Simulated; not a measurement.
**A series of single points on SnO**

System: SnO (C2/m, 4 atoms in the cell).
Method: DFT PBE+D3(BJ), scalar-relativistic, plane waves, PAW, no spin polarisation.

The 5 runs differ only in the geometry, by a shift of atoms along one path in a fixed cell. The shift s is measured from run 3: Sn1 moves along the Cartesian direction (0.71, 0.71, 0.00), and Sn2, O3 and O4 with it in fixed proportion. The structure derives from an entry of the Crystallography Open Database.

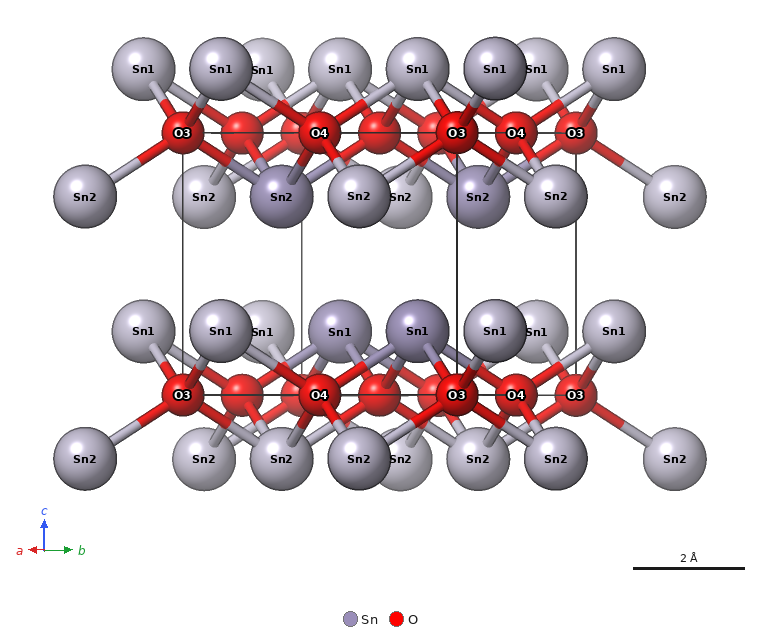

Figure 1. The structure of run 3 (ball-and-stick view of the cell 2 times as large as that of the calculation, set on its symmetry axes, seen at an oblique angle; neighbours outside the cell are drawn fainter; atoms are numbered from 1 in the order of the input). An atom can appear more than once, as a periodic image.

## Input of run 3
```yaml
crystal:
  lattice:
    - [3.8370963224, 0.0, 0.0]
    - [0.0, 3.8370963224, 0.0]
    - [0.0, 0.0, 4.7621285948]
  atoms:
    - { symbol: Sn, position: [0.0046070435, 0.5046070435, 0.2432422113] }
    - { symbol: Sn, position: [0.4953929565, -0.0046070435, 0.7567577887] }
    - { symbol: O, position: [-0.0006275676, 0.0006275676, 0.0] }
    - { symbol: O, position: [0.5006275676, 0.4993724324, 0.0] }
basis:
  ecutwfc: 420
kpoints:
  mp_grid: { grid: [12, 12, 10] }
hamiltonian:
  xc: pbe
  dispersion: d3bj
scf:
  occupations: { method: gaussian, width: 0.15 }
output:
  forces: true
  stress: true
  eigenvalues: true
```

Command:
```bash
dft run input.yaml --threads 2 --pin off --max-ram 5120MiB --backend cpu --events-out ev --progress --plain --runs-dir out
```

Run 4 differs from it as follows:
```diff
-    - { symbol: Sn, position: [0.0046070435, 0.5046070435, 0.2432422113] }
-    - { symbol: Sn, position: [0.4953929565, -0.0046070435, 0.7567577887] }
-    - { symbol: O, position: [-0.0006275676, 0.0006275676, 0.0] }
-    - { symbol: O, position: [0.5006275676, 0.4993724324, 0.0] }
+    - { symbol: Sn, position: [0.0138211304, 0.5138211304, 0.2432422113] }
+    - { symbol: Sn, position: [0.4861788696, -0.0138211304, 0.7567577887] }
+    - { symbol: O, position: [-0.0018827027, 0.0018827027, 0.0] }
+    - { symbol: O, position: [0.5018827027, 0.4981172973, 0.0] }
```

## Results, with one run withheld

```tsv
run	shift s of Sn1 (Å)	free energy per atom, from the lowest run given (meV)	pressure (GPa)	force along the path (eV/Å)
1	−0.2250	53.13	1.81	2.192
2	−0.1250	12.50	0.45	1.071
3	0.0000	0.00	0.02	−0.266
4	0.0500	?	?	?
5	0.1000	20.05	0.70	−1.345
```

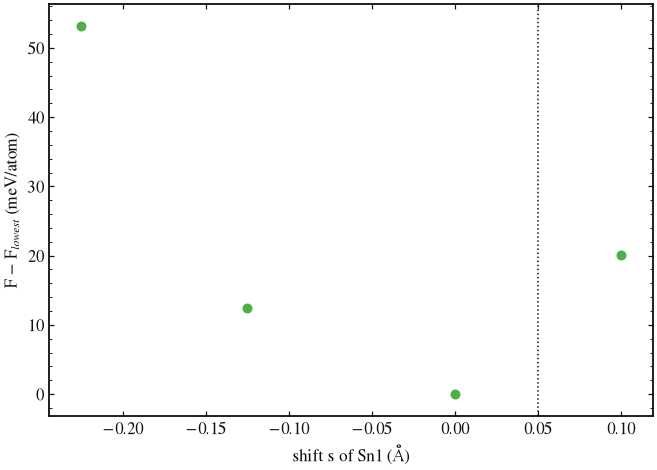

Figure 2. Free energy per atom of the runs given; the dotted line marks run 4.

Fit the runs given and predict run 4.

A quadratic polynomial in the coordinate, fitted to the 4 runs given, misses them by at most 0.10 meV per atom. With x = s + 0.0625, it reads F = 0.98264 − 101.55 x + 1348.4 x² (meV per atom). At run 4 it gives 6.62 meV per atom, and the run itself gives 6.66. The slope of the fit gives a force −dF/ds of −0.807 eV/Å along the path (summed over the atoms that move), and the printed forces give −0.801 eV/Å. The fit has its minimum at s = −0.0248 Å.

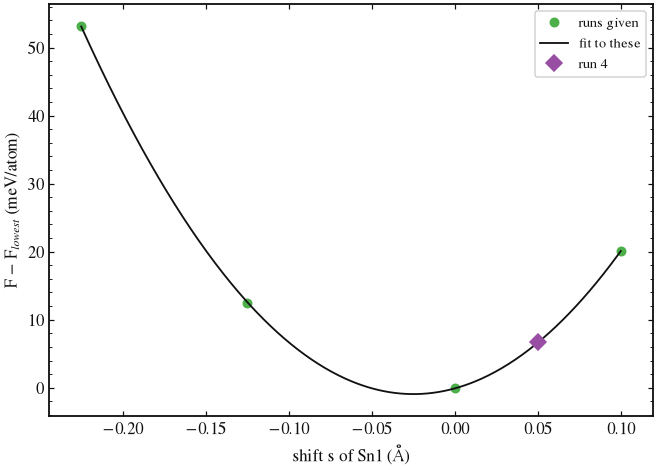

Figure 3. The fit and the withheld run.

## Output, shortened to warnings, some set-up lines, iterations and results (run 4)
```
Basis set: ecut = 420 eV, 1359 PW (Γ), exchange–correlation on 54×54×64 points (8 copies of the dense FFT grid, shifted against one another)
Symmetry: 4 space group operations
k-points: 398 of 1440
Initial density: superposition of atomic densities (neutral atoms: chi_scale 0, normalization atom), corrected by the library's trained network
[...]
SCF iter   1: F=—  HF=-13184.280261 eV  |F-HF|=—  |Δ(HF+E_count)|=         —  Δρ=1.70e-3  dr2=1.07e-3  ethr=1.77e-3  ⟨swp⟩=5.6  Hψ=42692  notcnv=0
SCF iter   2: F=—  HF=-13184.279877 eV  |F-HF|=—  |Δ(HF+E_count)|=   3.84e-4  Δρ=9.98e-4  dr2=5.99e-4  ethr=2.67e-6  ⟨swp⟩=2.1  Hψ=20728  notcnv=0
SCF iter   3: F=—  HF=-13184.280129 eV  |F-HF|=—  |Δ(HF+E_count)|=   2.52e-4  Δρ=4.81e-4  dr2=1.38e-4  ethr=1.50e-6  ⟨swp⟩=2.9  Hψ=17241  notcnv=0
SCF iter   4: F=—  HF=-13184.280192 eV  |F-HF|=—  |Δ(HF+E_count)|=   6.25e-5  Δρ=1.58e-4  dr2=1.69e-5  ethr=3.44e-7  ⟨swp⟩=3.0  Hψ=17566  notcnv=0
SCF iter   5: F=—  HF=-13184.280176 eV  |F-HF|=—  |Δ(HF+E_count)|=   1.55e-5  Δρ=8.56e-5  dr2=5.11e-6  ethr=4.22e-8  ⟨swp⟩=2.0  Hψ=17493  notcnv=0
SCF iter   6: F=—  HF=-13184.280177 eV  |F-HF|=—  |Δ(HF+E_count)|=   9.37e-7  Δρ=2.22e-5  dr2=4.50e-7  ethr=1.28e-8  ⟨swp⟩=2.0  Hψ=12731  notcnv=0
SCF iter   7: F=-13184.280178 eV  HF=-13184.280178 eV  |F-HF|=5.23e-9  |Δ(HF+E_count)|=   3.33e-7  Δρ=9.51e-6  dr2=7.28e-8  ethr=2.50e-10  ⟨swp⟩=6.1  Hψ=44838  notcnv=0
SCF 1 converged in 7 iterations: F = -13184.280178 eV  dr2 = 7.28e-8
SCF converged after 7 iterations
Free energy (F): -13184.280178 eV
Harris-Foulkes:  -13184.280178 eV  (|F-HF|=5.23e-9)
Internal energy: -13184.278942 eV  (E = F + TS)
E sigma→0 (E₀):  -13184.279560 eV
Entropy (-TS):   -0.001236 eV (-0.309 meV/atom)
Fermi energy:    10.002025 eV
--- Per-component energies (eV) ---
  E_band       = -184.128030
  E_kinetic    = 723.569918
  E_local      = -2616.297448  (includes V_loc(G=0)·N_el)
  E_nonlocal   = 32.068296
  E_hartree    = 1419.507603
  E_xc         = -912.898279
  E_vxc        = -380.550304  (∫ρ·V_xc dr)
  E_paw        = -8588.958777  (= ΣΔE_a)
  E_vpaw       = -781.941675  (= ΣTr[D̂ρ^β])
  E_aug_tail   = 0.004793  (compensation charges beyond the density's cutoff)
  E_ewald      = -3240.336056
  E_disp       = -0.938993  (pairwise vdW)
  E_smearing   = -0.001236  (= −TS)
  E_closure    = -0.000000  (closes the sum)
  Σ components = -13184.280178   (vs F -13184.280178, Δ=0.00e0)
--- Forces (eV/Å), atoms counted from 1 ---
  atom   1  Sn    -0.28247314    -0.28247314     0.05248340
  atom   2  Sn     0.28247314     0.28247314    -0.05248340
  atom   3  O      0.00405999    -0.00405999     0.00000000
  atom   4  O     -0.00405999     0.00405999     0.00000000
  max |Σ_I F_I| component: 5.55e-17 eV/Å
--- Stress (GPa, compression-positive) ---
        0.231639       0.079434      -1.127817
        0.079434       0.231639      -1.127817
       -1.127813      -1.127813       0.285484
  P = ⅓ Tr σ = 0.2496 GPa (2.496 kbar)
```

Time and hardware: 5 timed runs behind this (PBE+D3(BJ) single point; inputs of 4 atoms) took 13 to 15 s of wall time each (median 14 s), on 2 threads of AMD EPYC 7R43 (Zen 3). The hosts were shared with other jobs. The program was a development build.
